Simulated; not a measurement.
# ε₂ of BN by r²SCAN, PBEsol and LDA

BN (space group P6₃/mmc, No. 194); a = 2.498 Å and c = 6.636 Å. The same cell was run with r²SCAN, PBEsol and LDA on 15 × 15 × 5 k-points with the bands interpolated in between, from independent transitions between the bands. The plot shows ε₂ for a field across the optic axis.

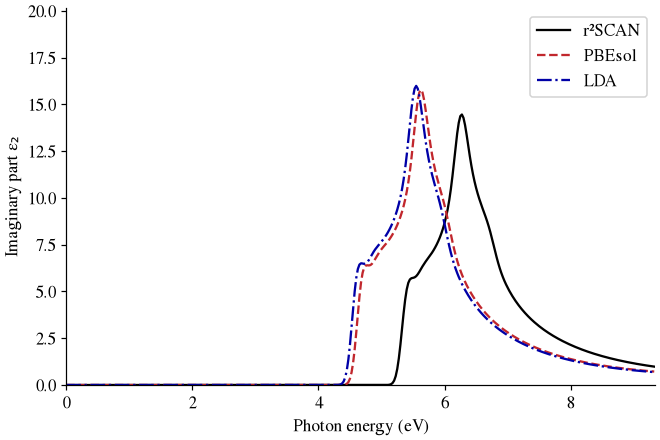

| functional | smallest vertical gap (eV) | ε∞, field across the optic axis | one peak of ε₂ (eV) |
| --- | --- | --- | --- |
| r²SCAN | 5.29 | 4.39 | 6.3 |
| PBEsol | 4.60 | 4.93 | 5.6 |
| LDA | 4.52 | 4.98 | 5.5 |

r²SCAN opens the widest vertical gap, 5.29 eV, 0.77 eV more than LDA, and has the lowest ε∞. Moved up by 0.75 eV, the curve of LDA stays within 13 % of the tallest peak from that of r²SCAN. Excitons are missing, so measured absorption is stronger near its onset. Local fields are left out. With r²SCAN the smallest gap of all, 4.80 eV, is indirect; the weak absorption that sets in there needs phonons and is missing here. All of these functionals as a rule give too small a gap.

Values given without a source come from calculations.

Run times and hardware (SCF, optical response and bands, BN, 4 atoms, k-mesh 10×10×4, dense mesh 15×15×5), all on 4 threads of Arm Neoverse V2, shared host:

| level | cutoff | wall time |
| --- | --- | --- |
| PBEsol | 420 eV | 9.3 s |
| LDA | 420 eV | 8.9 s |
| r2SCAN | 500 eV | 12 s |
